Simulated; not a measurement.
# H₂ClO (doublet): trial inputs and their diagnosis at distance O1–H3 along a hydrogen transfer = 1.137 Å

1 input is run for H₂ClO (doublet) as typed; the log has to tell whether the result can be used and what must change.

Program: an electronic-structure code, Gaussian basis. Level of theory: the settings change from run to run. These are calculated values, not measurements.

11 further runs of the same task are left out: 3 for a known fault of the program, 1 for a mislabelled method, 7 that didn't finish.

## 1. What is computed

The geometry derives from fragments relaxed apart (PBE0/def2-TZVP) and kept rigid, so it is no stationary point. A hydrogen atom is moved between rigid fragments.

4 atoms, charge 0, spin multiplicity 2.

Atoms are counted from 1 here; the program's logs count them from 0.

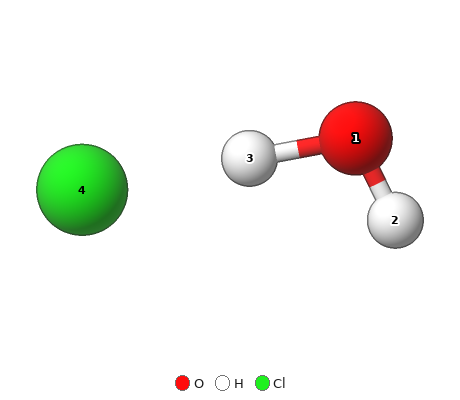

The geometry (oxygen red, hydrogen white, chlorine green); atoms are numbered from 1 in the order of the file.

## 2. Try 1

Input file in.yaml:

```yaml
crystal:
  periodic: [false, false, false]
  atoms:
    - {symbol: O, position_ang: [-0.954673, -0.231644, 0.000000]}
    - {symbol: H, position_ang: [-1.203982, 0.694932, 0.000000]}
    - {symbol: H, position_ang: [0.182327, -0.231644, 0.000000]}
    - {symbol: Cl, position_ang: [1.976327, -0.231644, 0.000000]}
basis:
  gaussian: {orbitals: cc-pVDZ}
magnetization: {spin_polarized: true, initial_magnetization: 5}
hamiltonian: {pseudopotentials: {relativity: scalar}}
correlation: {method: mp2, electrons: all}
output: {forces: true}
```

Command:

```console
dft run in.yaml --threads 1 --pin off --events-out ev --progress --plain --max-ram 2393MiB
```

Log:

```text
Functional definition: HF
  name "HF"
  cite "Fock, Z. Phys. 61, 126 (1930) doi:10.1007/BF01340294"
  parent pbe
  exchange = exact_x
  correlation = 0
411 factors; integrals over basis functions are off by at most 1.4e-3 eV
mean field evaluation 1: about -14572.2412 eV, gradient 3.7e1 eV
mean field evaluation 2: about -14572.3955 eV, gradient 3.7e1 eV
mean field evaluation 4: about -14586.4174 eV, gradient 1.4e1 eV
mean field evaluation 8: about -14588.7811 eV, gradient 5.7e-1 eV
mean field evaluation 16: about -14588.8027 eV, gradient 9.5e-4 eV
mean field evaluation 32: about -14588.7431 eV, gradient 1.4e0 eV
mean field evaluation 64: about -14588.7782 eV, gradient 6.3e-1 eV
mean field evaluation 96: about -14588.7910 eV, gradient 7.7e-2 eV
mean field evaluation 128: about -14588.7775 eV, gradient 3.6e-1 eV
mean field evaluation 160: about -14577.1920 eV, gradient 1.3e1 eV
mean field evaluation 192: about -14588.7055 eV, gradient 2.4e0 eV
mean field evaluation 224: about -14588.7975 eV, gradient 2.3e-1 eV
mean field -14588.80269282 eV, -536.1286103153 hartree, gradient 2.5e-6 eV, S^2 8.767500; 12 other end points of the search recorded, 0 dependent functions left out
reference -14588.80269282 eV, -536.1286103153 hartree; 16, 11 occupied and 26, 31 virtual orbitals, 411 factors
second order -6.99352406 eV of doubles, -0.00000000 eV of singles
the calculation of the forces begins
Total energy: -14595.79621687 eV, -536.3856175841 hartree
Relativity: scalar
Atom 0 at    -0.954673    -0.231644     0.000000 Å, force   -10.122560   -10.330729    -0.000000 eV/Å
Atom 1 at    -1.203982     0.694932     0.000000 Å, force    -3.042786    10.895397     0.000000 eV/Å
Atom 2 at     0.182327    -0.231644     0.000000 Å, force    10.718618    -0.865100    -0.000000 eV/Å
Atom 3 at     1.976327    -0.231644     0.000000 Å, force     2.446728     0.300431     0.000000 eV/Å
Dipole moment:     0.842114    -0.580578     0.000000 e Å
```

It took 1.8 s on 1 thread of Arm Neoverse V2, shared host.

What is wrong: The run converged, which proves nothing about the input. Far too many unpaired electrons are asked for. Its energy belongs to the state of multiplicity 6, not to the doublet that was meant. To mend it, set initial_magnetization to that of the wanted state.

## 3. How the runs ended

| try | level | ended | cause | time |
| --- | --- | --- | --- | --- |
| 1 | MP2 on UHF/cc-pVDZ | converged | far too many unpaired electrons are asked for | 1.8 s |

1 converged. The input that converges on a wrong geometry or spin is the dangerous one: no error points at it, so geometry and ⟨S²⟩ have to be checked.
